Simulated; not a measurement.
# Li3VO4 (Pmn2_1):V_Li (site 2), thermodynamic levels from a 64-atom cell, part 2 of 2

Wanted: the transition levels of a vacancy in Li3VO4 (Pmn2_1), from a cell of 64 host atoms with 1 Li taken out.

Place-levels on PBEsol runs: charge-transition levels and formation energies with image-charge correction and potential alignment at the atomic sites.

So far. Step 3 (Placing the levels, PBEsol): Under PBEsol the gap is 4.05 eV, (+1/0) 0.00 (with band filling), (0/−1) 0.37 eV.

## Step 3: Placing the levels, PBEsol (continued)

Levels between the charges placed, in eV above the valence top:

```
        gap (eV)  (+1/0)  (0/−1)
PBEsol      4.05    0.00    0.37
```

Corrections by state:

```
charge  moment (μB)  image terms and alignment (eV)  band filling (eV)                               ε used  over the lowest of its charge, as the program ranks them, band filling apart (eV)
    +1          2.0                           0.070             -0.206  principal values (6.29, 6.65, 7.70)                                                                              0.000
     0          1.0                           0.000                  -                                    -                                                                              0.000
    −1          0.0                           0.422                  -  principal values (6.29, 6.65, 7.70)                                                                              0.000
    +1          0.0                           0.036                  -  principal values (6.29, 6.65, 7.70)                                                                              0.079
```

The charged structures listed were also run neutral, and place-levels reads from each pair, by the potential or the spins, how wide the charge is by which they differ; that can be the carrier of either run.

```
charge  rms radius (Å)  spread where it is widest against the cell (Å)  wide from (Å)  reading
    +1             4.6                                            2.93           1.34     wide
    −1             4.3                                            3.08           1.34     wide
```

The neutral runs of these pairs need not share the spin of the lowest neutral state, and very wide values only mean spread over the cell.

From the program's caveats on the states, each cut to its opening words:

- charge +1 (2 μB): it parts from the run at its places by a charge that spreads by about 2.9 Å along one vector (1.3 Å or more is wide), by its potential at epsilon [3.25, 3.13, [...]
- charge +1 (2 μB): a band-filling correction moves a carrier to the host's band edge, which changes its energy by -0.206 eV
- charge +1 (2 μB): its displacements don't fall off away from the defect: farther atoms stand 0.034 Å off the host's places
- charge 0 (1 μB): its displacements don't fall off away from the defect: farther atoms stand 0.018 Å off the host's places
- charge −1: it parts from the run at its places by a charge that spreads by about 3.1 Å along one vector (1.3 Å or more is wide), by its potential at epsilon [3.25, 3.13, [...]
- charge −1: its displacements don't fall off away from the defect: farther atoms stand 0.023 Å off the host's places
- charge +1: it parts from the run at its places by a charge that spreads by about 3 Å along one vector (1.3 Å or more is wide), by its potential at epsilon [3.25, 3.13, [...]
- charge +1: its displacements don't fall off away from the defect: farther atoms stand 0.037 Å off the host's places

Chemical potentials of the elements' reference phases, run alike. Formation energies (elemental references), with the Fermi level at the valence top and at the conduction bottom (gap 4.05 eV):

```
charge  at valence top (eV)  at conduction bottom (eV)  correction included (eV)
    +1                 5.46                       9.52                     -0.14
     0                 5.46                       5.46                      0.00
    −1                 5.84                       1.78                      0.42
```

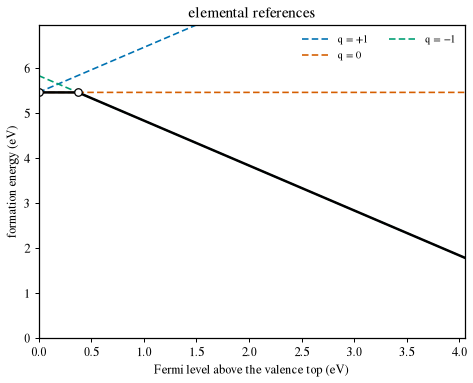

Formation energy against Fermi level; the thick line follows the lowest charge state and circles mark the transition levels.

## Step 4: Placing the levels, r2SCAN

r2SCAN on the same structure is run to see how far the result rests on the functional, though not on the errors that semilocal functionals share; the sampling changes too, to one point at (¼, ¼, ¼), so differences hold both changes.

Contents of qm1.r2scan/input.yaml:

```yaml
crystal:
  checkpoint: "../qm1.relax.run"
  host: checkpoint
total_charge: -1
basis:
  ecutwfc: 500
  xc_grid: 2
hamiltonian:
  xc: r2scan
kpoints:
  mp_grid: { grid: [1, 1, 1], shift: [0.25, 0.25, 0.25] }
scf:
  occupations: { method: fermi_dirac, width: 0.01 }
  max_iter: 100
output:
  forces: true
  eigenvalues: true
  charged_corrections:
    epsilon: [3.25, 3.13, 3.33]
    static_epsilon: [6.65, 6.29, 7.7]
    defect_position: [0.088618, 0.255338, 0.333281]
checkpoint:
  write: "../qm1.r2scan.run"
  compress: false
  write_wavefunctions: false
  write_every: 100000
```

Wall time 24 s (4 threads of Arm Neoverse V1, shared host); peak memory 1.6 GiB; 91 s of CPU time.

Contents of levels.r2scan.yaml:

```yaml
host:
  run: host.r2scan.run
  levels_from: { run: edges.r2scan.run }
states: [qm1.r2scan.run, q0_M1.r2scan.run, qp1.r2scan.run, qp1_M2.r2scan.run]
geometry_from:
  qm1.r2scan.run: qm1.relax.run
  q0_M1.r2scan.run: q0_M1.relax.run
  qp1.r2scan.run: qp1.relax_smeared.run
  qp1_M2.r2scan.run: qp1_M2.relax.run
  host.r2scan.run: host.relax.run
chemical_potentials:
  Li:
    energy: -205.1324
    dataset: "<sha256 of the dataset>"
```

Run with:

```bash
> dft place-levels levels.r2scan.yaml -- --threads 4 --pin off --max-ram 7536MiB
```

Numbers of over 12 decimals in the logs are rounded to 6 here.

Output:

```text
(+1/0) 0.005 eV beneath the valence edge (-0.121 eV without the band-filling correction), in the valence band
(0/-1) 0.398 eV above the valence edge, 4.048 eV under the conduction edge
formation energy of charge +1: +5.907 eV with the Fermi level at the valence edge
formation energy of charge 0: +5.902 eV with the Fermi level at the valence edge
formation energy of charge -1: +6.300 eV with the Fermi level at the valence edge
  edges by r2scan of host.levels_from (edges.r2scan.run), its mesh sampled to repeats of 27.09 Å (the valence edge +0.137 eV and the conduction edge -0.049 eV from those of the host's own run), gap 4.446 eV; the host is sampled to repeats of 14.64 Å
[... the lines on each state left out ...]
```

Elapsed: 0.27 s, on 4 threads.

Under r2SCAN the gap is 4.45 eV, (+1/0) -0.01 (outside the gap) (with band filling), (0/−1) 0.40 eV; the stage before (PBEsol, at other k-points) gave a gap of 4.05 eV and levels within 0.02 eV of these.

## Step 5: The ladder

Levels between neighbouring charges, in eV above each run's own valence top:

```
                                        gap (eV)  (+1/0)  (0/−1)  CPU time a state at this stage (restarts are quicker than cold starts)
            PBEsol, 2×2×2 shifted mesh      4.05    0.00    0.37                                                                 6.9 min
r2SCAN on PBEsol structures, (¼, ¼, ¼)      4.45   -0.01    0.40                                                                 5.1 min
```

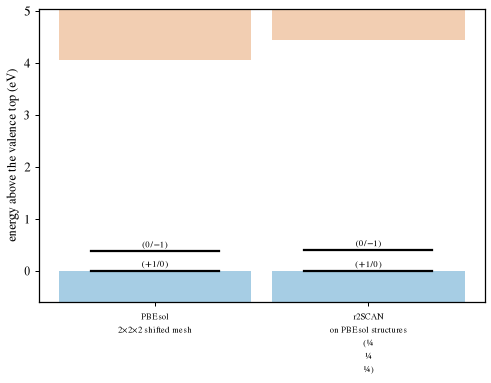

Levels between stable charges at each rung, each against its own band edges (shaded).

## Step 6: Results

```yaml
gap_of_the_host: 4.05 eV (PBEsol)
level_plus_1_over_0: 0.00 eV above the valence top (-0.21 eV above the valence top without the band-filling term)
level_0_minus_1: 0.37 eV above the valence top
lowest_of_the_charges_placed_just_above_the_valence_top_0p02_ev: 0
lowest_of_the_charges_placed_just_below_the_conduction_bottom_0p02_ev: −1
lowest_formation_energy_at_mid_gap_of_the_charges_run_elemental_references: 3.81 eV
```

What this shows: Of the charges placed (−1, 0 and +1), the lowest changes at 0.37 eV (0/−1) above the valence top, in a gap of 4.05 eV. (0/−1) lies nearer to a band edge than the share of the finite-size correction in it (0.42 eV), and that correction holds for a localised charge alone. Charges below −1 were not placed, so these runs say nothing of levels that involve them. States placed: +1 at 2 μB and 0 μB; 0 at 1 μB; −1 at 0 μB. Other spin states or structures, where not listed, weren't placed. The program finds carriers beyond a band edge of the host and adds a band-filling term at charge +1 (-0.21 eV); steps to such a charge show no bound level, and a defect level inside a band would be read the same way. What this leaves open: PBEsol makes the gap too small and tends to spread out bound carriers; where a gas molecule sets a chemical potential or the host's formation energy, its binding is uncorrected; force components of up to 0.18 eV/Å remain in a run at the final settings.

[Logs are printed without paths, hosts, clocks, repeated set-up lines and the standing remarks that a program may print on its own settings, such as how far it seeks lower states.]

[Hosts, paths, dates, database ids (printed as entryN), source tags and the programs' standing remarks are cut or masked in the printed files.]

[Where a table of states has a column of steps, it counts the stored structures, which are thinned; the runs took as many ionic steps or more.]

[A defect's name tells the site on which it was built; relaxed atoms can leave that site.]

[For some hosts the program warned that the k-mesh of the response run may be too coarse for force constants and the static dielectric constant; such warnings are not shown here.]
